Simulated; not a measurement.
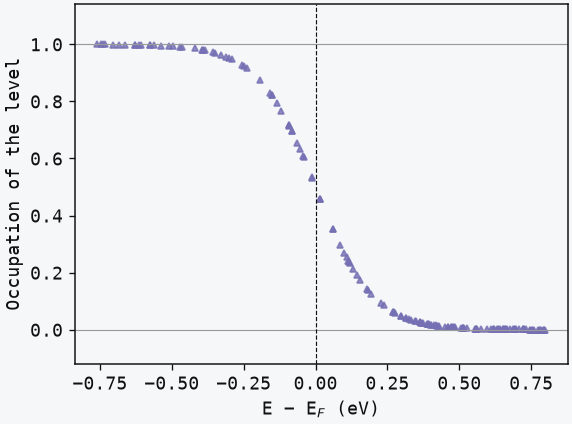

Occupations of the one-electron levels of the k mesh against their energy, from a run on MnAu, space group P4/mmm (No. 123), 2 atoms in the cell, with the program.

Question: Name the smearing function and its width.

Answer: Fermi-Dirac smearing with a width of 0.1 eV. The occupations stay between 0 and 1 and have long exponential tails; the slope at the Fermi level is 1/(4 × width).

Cost: the run behind this (2 atoms in its input) took 15 s on one thread of Arm Neoverse V2. The host was shared, and the program was a development build.
